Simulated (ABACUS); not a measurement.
## Band-structure run of BN

BN (2 atoms in the cell), computed with Kohn-Sham DFT of a periodic cell, MS2, SG15 ONCV 1.2 PBE, no spin polarisation (ABACUS 3.10.1).

The structure derives from a Materials Project entry. It belongs to a series of runs on one base structure; here: bands on the converged density.

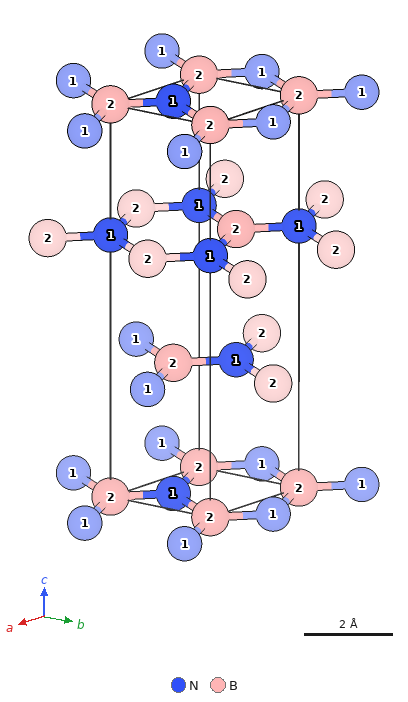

**Figure 1.** The structure (ball-and-stick view of the cell 3 times as large as that of the calculation, set on its symmetry axes, seen at an oblique angle; neighbours outside the cell are drawn fainter; atoms are numbered from 1 in the order of the input).

**Input**
```
INPUT_PARAMETERS
suffix              BN
calculation         nscf
basis_type          pw
pseudo_dir          ./
symmetry            -1
dft_functional      MGGA_X_MS2+GGA_C_REGTPSS
ecutwfc             97.0
pseudo_rcut         10
nspin               1
nbands              14
ks_solver           dav
smearing_method     fd
smearing_sigma      0.00367493
scf_thr             1e-08
scf_nmax            100
mixing_type         broyden
mixing_beta         0.7
mixing_tau          1
init_chg            file
pw_diag_thr         1e-07
out_band            1
kpar                4
```

**File STRU**
```
ATOMIC_SPECIES
N 14.0070 N_ONCV_PBE-1.2.upf
B 10.8100 B_ONCV_PBE-1.2.upf

LATTICE_CONSTANT
1.8897261246

LATTICE_VECTORS
1.2511217832 0.7223354983 3.3729344033
-1.2511217832 0.7223354983 3.3729344033
0.0000000000 -1.4446709966 3.3729344033

ATOMIC_POSITIONS
Direct

N
0.0
1
0.6672382000 0.6672382000 0.6672382000 1 1 1

B
0.0
1
0.0003288000 0.0003288000 0.0003288000 1 1 1
```

**File KPT**
```
K_POINTS
13
Line
0.00000000 0.00000000 0.00000000 10 // G
0.50000000 0.00000000 0.00000000 10 // L
0.50000000 0.19724198 -0.19724198 1 // B1
0.80275802 0.50000000 0.19724198 10 // B
0.50000000 0.50000000 0.50000000 10 // Z
0.00000000 0.00000000 0.00000000 10 // G
0.34862099 0.00000000 -0.34862099 1 // X
0.65137901 0.34862099 0.00000000 10 // Q
0.50000000 0.50000000 0.00000000 10 // F
0.65137901 0.65137901 0.19724198 10 // P1
0.50000000 0.50000000 0.50000000 1 // Z
0.50000000 0.00000000 0.00000000 10 // L
0.80275802 0.34862099 0.34862099 1 // P
```

Run as:
```bash
OMP_NUM_THREADS=1 mpirun -np 4 abacus > log
```

**What the program printed**
```
ABACUS v3.10.1

               Atomic-orbital Based Ab-initio Computation at UStc

 ------------------------------------------------------------------------------------

 READING GENERAL INFORMATION
                           global_out_dir = OUT.BN/
                           global_in_card = INPUT
                               pseudo_dir = ./
                              orbital_dir =
                                    DSIZE = 4
                                    GSIZE = 1

 READING UNITCELL INFORMATION
                                    ntype = 2
                  lattice constant (Bohr) = 1.88973
              lattice constant (Angstrom) = 1

 READING ATOM TYPE 1
                               atom label = N
                      L=0, number of zeta = 1
                      L=1, number of zeta = 1
                      L=2, number of zeta = 1
             number of atom for this type = 1

 READING ATOM TYPE 2
                               atom label = B
                      L=0, number of zeta = 1
                      L=1, number of zeta = 1
                      L=2, number of zeta = 1
             number of atom for this type = 1

                        TOTAL ATOM NUMBER = 2
DIRECT COORDINATES
    atom                   x                   y                   z     mag                  vx                  vy                  vz
taud_N1            0.6672382000        0.6672382000        0.6672382000  0.0000        0.0000000000        0.0000000000        0.0000000000
taud_B1            0.0003288000        0.0003288000        0.0003288000  0.0000        0.0000000000        0.0000000000        0.0000000000

                          Volume (Bohr^3) = 123.422
                             Volume (A^3) = 18.2893

 Lattice vectors: (Cartesian coordinate: in unit of a_0)
             +1.25112           +0.722335            +3.37293
             -1.25112           +0.722335            +3.37293
                   +0            -1.44467            +3.37293
 Reciprocal vectors: (Cartesian coordinate: in unit of 2 pi/a_0)
            +0.399641           +0.230733          +0.0988259
            -0.399641           +0.230733          +0.0988259
                   +0           -0.461466          +0.0988259
 The esolver type has been set to : ksdft_pw

                PAO radial cut off (Bohr) = 10

 Read in pseudopotential file is N_ONCV_PBE-1.2.upf
                     pseudopotential type = NC
          exchange-correlation functional = PBE
                 nonlocal core correction = 0
                        valence electrons = 5
                                     lmax = 1
                           number of zeta = 0
                     number of projectors = 4
                           L of projector = 0
                           L of projector = 0
                           L of projector = 1
                           L of projector = 1
 XC functional updated to : MGGA_X_MS2+GGA_C_REGTPSS
          exchange-correlation functional = MGGA_X_MS2+GGA_C_REGTPSS
                PAO radial cut off (Bohr) = 10

 Read in pseudopotential file is B_ONCV_PBE-1.2.upf
                     pseudopotential type = NC
          exchange-correlation functional = PBE
                 nonlocal core correction = 0
                        valence electrons = 3
                                     lmax = 1
                           number of zeta = 0
                     number of projectors = 4
                           L of projector = 0
                           L of projector = 0
                           L of projector = 1
                           L of projector = 1
 XC functional updated to : MGGA_X_MS2+GGA_C_REGTPSS
          exchange-correlation functional = MGGA_X_MS2+GGA_C_REGTPSS
     initial pseudo atomic orbital number = 0

 SETUP THE ELECTRONS NUMBER
             electron number of element N = 5
       total electron number of element N = 5
             electron number of element B = 3
       total electron number of element B = 3
            AUTOSET number of electrons:  = 8
                           occupied bands = 4
                                   NBANDS = 14
                                   NLOCAL = 18

 SETUP THE PLANE WAVE BASIS
 energy cutoff for charge/potential (unit:Ry) = 388
            fft grid for charge/potential = [ 45, 45, 45 ]
                        fft grid division = [ 1, 1, 1 ]
        big fft grid for charge/potential = [ 45, 45, 45 ]
                                     nbxx = 91125
                                     nrxx = 91125

 SETUP PLANE WAVES FOR CHARGE/POTENTIAL
                    number of plane waves = 15951
                         number of sticks = 947

 PARALLEL PW FOR CHARGE/POTENTIAL
     PROC   COLUMNS(POT)             PW
        1            947          15951
 --------------- sum -------------------
        1            947          15951
                            number of |g| = 1266
                                  max |g| = 35.0923
                                  min |g| = 0

----------- Double Check Mixing Parameters Begin ------------
mixing_type: broyden
mixing_beta: 0.7
mixing_gg0: 1
mixing_gg0_min: 0.1
mixing_ndim: 8
----------- Double Check Mixing Parameters End ------------

 SETUP K-POINTS
                                    nspin = 1
                                   nkstot = 94
K-POINTS DIRECT COORDINATES
 KPOINTS    DIRECT_X    DIRECT_Y    DIRECT_Z  WEIGHT
       1  0.00000000  0.00000000  0.00000000  1.0000
       2  0.05000000  0.00000000  0.00000000  1.0000
       3  0.10000000  0.00000000  0.00000000  1.0000
       4  0.15000000  0.00000000  0.00000000  1.0000
       5  0.20000000  0.00000000  0.00000000  1.0000
       6  0.25000000  0.00000000  0.00000000  1.0000
       7  0.30000000  0.00000000  0.00000000  1.0000
       8  0.35000000  0.00000000  0.00000000  1.0000
       9  0.40000000  0.00000000  0.00000000  1.0000
      10  0.45000000  0.00000000  0.00000000  1.0000
      11  0.50000000  0.00000000  0.00000000  1.0000
      12  0.50000000  0.01972420 -0.01972420  1.0000
      13  0.50000000  0.03944840 -0.03944840  1.0000
      14  0.50000000  0.05917259 -0.05917259  1.0000
      15  0.50000000  0.07889679 -0.07889679  1.0000
      16  0.50000000  0.09862099 -0.09862099  1.0000
      17  0.50000000  0.11834519 -0.11834519  1.0000
      18  0.50000000  0.13806939 -0.13806939  1.0000
      19  0.50000000  0.15779358 -0.15779358  1.0000
      20  0.50000000  0.17751778 -0.17751778  1.0000
      21  0.50000000  0.19724198 -0.19724198  1.0000
      22  0.80275802  0.50000000  0.19724198  1.0000
      23  0.77248222  0.50000000  0.22751778  1.0000
      24  0.74220642  0.50000000  0.25779358  1.0000
      25  0.71193061  0.50000000  0.28806939  1.0000
      26  0.68165481  0.50000000  0.31834519  1.0000
      27  0.65137901  0.50000000  0.34862099  1.0000
      28  0.62110321  0.50000000  0.37889679  1.0000
      29  0.59082741  0.50000000  0.40917259  1.0000
      30  0.56055160  0.50000000  0.43944840  1.0000
[... 64 further k points ...]

           k-point number in this process = 24
       minimum distributed K point number = 23

[... K-POINTS CARTESIAN COORDINATES: 24 rows ...]

[... K-POINTS DIRECT COORDINATES: 24 rows ...]

 SETUP PLANE WAVES FOR WAVE FUNCTIONS
     energy cutoff for wavefunc (unit:Ry) = 97
              fft grid for wave functions = [ 45, 45, 45 ]
                    number of plane waves = 2619
                         number of sticks = 283

 PARALLEL PW FOR WAVE FUNCTIONS
     PROC   COLUMNS(POT)             PW
        1            283           2619
 --------------- sum -------------------
        1            283           2619

 SETUP NONLOCAL PSEUDOPOTENTIALS IN PLANE WAVE BASIS
 N non-local projectors:
 projector 1 L=0
 projector 2 L=0
 projector 3 L=1
 projector 4 L=1
 B non-local projectors:
 projector 1 L=0
 projector 2 L=0
 projector 3 L=1
 projector 4 L=1
      TOTAL NUMBER OF NONLOCAL PROJECTORS = 16

 Init Non-Local PseudoPotential table :
 Init Non-Local-Pseudopotential done.

                                     npwx = 1996

 -------------------------------------------
 NONSELF-CONSISTENT
 -------------------------------------------
                                 init_chg = file
 try to read charge from file
 Read in the charge density: OUT.BN//BN-CHARGE-DENSITY.restart
 try to read kinetic energy density from file
 Read in the kinetic energy density: OUT.BN//BN-TAU-DENSITY.restart

 PW ALGORITHM --------------- ION=   1  ELEC=   1--------------------------------
 k(1/94) Iter steps (avg)=18 threshold=1e-07
 k(2/94) Iter steps (avg)=22 threshold=1e-07
 k(3/94) Iter steps (avg)=20 threshold=1e-07
 k(4/94) Iter steps (avg)=19 threshold=1e-07
 k(5/94) Iter steps (avg)=17 threshold=1e-07
 k(6/94) Iter steps (avg)=18 threshold=1e-07
 k(7/94) Iter steps (avg)=13 threshold=1e-07
 k(8/94) Iter steps (avg)=16 threshold=1e-07
 k(9/94) Iter steps (avg)=15 threshold=1e-07
 k(10/94) Iter steps (avg)=15 threshold=1e-07
 k(11/94) Iter steps (avg)=16 threshold=1e-07
 k(12/94) Iter steps (avg)=16 threshold=1e-07
 k(13/94) Iter steps (avg)=15 threshold=1e-07
 k(14/94) Iter steps (avg)=14 threshold=1e-07
 k(15/94) Iter steps (avg)=15 threshold=1e-07
 k(16/94) Iter steps (avg)=16 threshold=1e-07
 k(17/94) Iter steps (avg)=20 threshold=1e-07
 k(18/94) Iter steps (avg)=18 threshold=1e-07
 k(19/94) Iter steps (avg)=17 threshold=1e-07
 k(20/94) Iter steps (avg)=17 threshold=1e-07
 k(21/94) Iter steps (avg)=16 threshold=1e-07
 k(22/94) Iter steps (avg)=16 threshold=1e-07
 k(23/94) Iter steps (avg)=16 threshold=1e-07
 k(24/94) Iter steps (avg)=15 threshold=1e-07
[... levels at 24 k points of this process ...]

 Density error is 0.00000000000
                          Error Threshold = 1.00000000000e-07
----------------------------------------------------------
     Energy           Rydberg                 eV
----------------------------------------------------------
 E_KohnSham     -25.0203639992       -340.4195164229
 E_KS(sigma->0) -25.0203639992       -340.4195164229
 E_Harris       -25.0203639992       -340.4195164229
 E_band         -0.6846631364        -9.3153198662
 E_one_elec     -8.4178313261        -114.5304708375
 E_Hartree      8.0828886256         109.9733416075
 E_xc           -6.6646564192        -90.6773025135
 E_Ewald        -18.0207648795       -245.1850846792
 E_entropy(-TS) 0.0000000000         0.0000000000
 E_descf        0.0000000000         0.0000000000
 E_exx          0.0000000000         0.0000000000
 E_Fermi        0.6764873649         9.2040827881
----------------------------------------------------------

 charge density convergence is achieved
 final etot is -340.41951642 eV
 EFERMI = 9.2040827881 eV

 STATE ENERGY(eV) AND OCCUPATIONS    NSPIN == 1
 1/24 kpoint (Cartesian) = 0.0000 0.0000 0.0000 (1975 pws)
       1       -13.1226      0.0212766
       2        2.10830      0.0212766
       3        4.98969      0.0212766
       4        4.98969      0.0212766
       5        11.9033    7.63586e-26
       6        20.0635        0.00000
       7        20.0635        0.00000
       8        21.8401        0.00000
       9        23.0503        0.00000
      10        33.6166        0.00000
      11        35.5911        0.00000
      12        36.8278        0.00000
      13        36.8278        0.00000
      14        39.3050        0.00000

 2/24 kpoint (Cartesian) = 0.019982 0.011537 0.0049413 (1987 pws)
       1       -13.0703      0.0212766
       2        2.16657      0.0212766
       3        4.76594      0.0212766
       4        4.89111      0.0212766
       5        12.0100    9.02923e-27
       6        20.0000        0.00000
       7        20.2981        0.00000
       8        21.6204        0.00000
       9        23.2451        0.00000
      10        33.7726        0.00000
      11        34.7145        0.00000
      12        35.9954        0.00000
      13        36.7702        0.00000
      14        40.1312        0.00000

 3/24 kpoint (Cartesian) = 0.039964 0.023073 0.0098826 (1991 pws)
       1       -12.9145      0.0212766
       2        2.34030      0.0212766
       3        4.14144      0.0212766
       4        4.61731      0.0212766
       5        12.3143    2.05693e-29
       6        19.8437        0.00000
       7        20.9774        0.00000
       8        20.9959        0.00000
       9        23.7673        0.00000
      10        32.9051        0.00000
      11        34.3167        0.00000
      12        34.6681        0.00000
      13        36.9757        0.00000
      14        41.0864        0.00000

 4/24 kpoint (Cartesian) = 0.059946 0.034610 0.014824 (1996 pws)
       1       -12.6588      0.0212766
       2        2.62336      0.0212766
       3        3.22674      0.0212766
       4        4.22226      0.0212766
       5        12.7838    1.71743e-33
       6        19.6304        0.00000
       7        20.0764        0.00000
       8        22.0390        0.00000
       9        24.4806        0.00000
      10        31.1879        0.00000
      11        33.4031        0.00000
      12        34.9142        0.00000
      13        37.2251        0.00000
      14        41.4596        0.00000

 5/24 kpoint (Cartesian) = 0.079928 0.046147 0.019765 (1986 pws)
       1       -12.3099      0.0212766
       2        2.11741      0.0212766
       3        3.03058      0.0212766
       4        3.76872      0.0212766
       5        13.3879    9.72266e-39
       6        18.8398    4.29788e-86
       7        19.5294        0.00000
       8        23.4040        0.00000
       9        25.2206        0.00000
      10        29.7116        0.00000
      11        32.2811        0.00000
      12        35.1505        0.00000
      13        37.5167        0.00000
      14        41.1488        0.00000

 6/24 kpoint (Cartesian) = 0.099910 0.057683 0.024706 (1988 pws)
       1       -11.8795      0.0212766
       2       0.944458      0.0212766
       3        3.31178      0.0212766
       4        3.52102      0.0212766
       5        14.0840    8.73462e-45
       6        17.6118    1.99048e-75
       7        19.3620        0.00000
       8        24.9896        0.00000
       9        25.7147        0.00000
      10        28.6731        0.00000
      11        31.3221        0.00000
      12        34.5172        0.00000
      13        38.0668        0.00000
      14        40.7130        0.00000

[... levels at 18 further k points ...]

 --------------------------------------------
 !FINAL_ETOT_IS -340.4195164228577 eV
 --------------------------------------------

 Output bands in file: OUT.BN/BANDS_1.dat
```

**Standard output**
```
ABACUS v3.10.1

               Atomic-orbital Based Ab-initio Computation at UStc

 dft_functional readin is: MGGA_X_MS2+GGA_C_REGTPSS
 dft_functional in pseudopot file is: PBE
 Please make sure this is what you need
 dft_functional readin is: MGGA_X_MS2+GGA_C_REGTPSS
 dft_functional in pseudopot file is: PBE
 Please make sure this is what you need
 UNIFORM GRID DIM        : 45 * 45 * 45
 UNIFORM GRID DIM(BIG)   : 45 * 45 * 45
func,idMGGA_X_MS2 223
func,idGGA_C_REGTPSS 83
 ---------------------------------------------------------
 ---------------------------------------------------------
 SPIN    KPOINTS         PROCESSORS  THREADS
 1       94              4           4
 ---------------------------------------------------------
 Use plane wave basis
 ---------------------------------------------------------
 ELEMENT NATOM       XC
 N       1
 B       1
 ---------------------------------------------------------
 Initial plane wave basis and FFT box
 ---------------------------------------------------------
 -------------------------------------------
 NONSELF-CONSISTENT :
 -------------------------------------------
 START CHARGE      : file
 ITER       ETOT/eV          EDIFF/eV         DRHO         DKIN     TIME/s
 DA1     -3.40419516e+02   0.00000000e+00   0.0000e+00   0.0000e+00  25.41
```

**Key numbers**

```tsv
quantity	value
outcome	converged
space group (tolerance 0.01 Å)	R3m (160)
electrons treated	8
Fermi energy of the self-consistent step	9.207 eV
gap on the band path	4.72 eV
hardware	4 threads of Intel Xeon (Sapphire Rapids), 16 GiB of memory available, shared host
wall time	26 s (CPU time 1.7 min)
peak memory	0.36 GiB
```
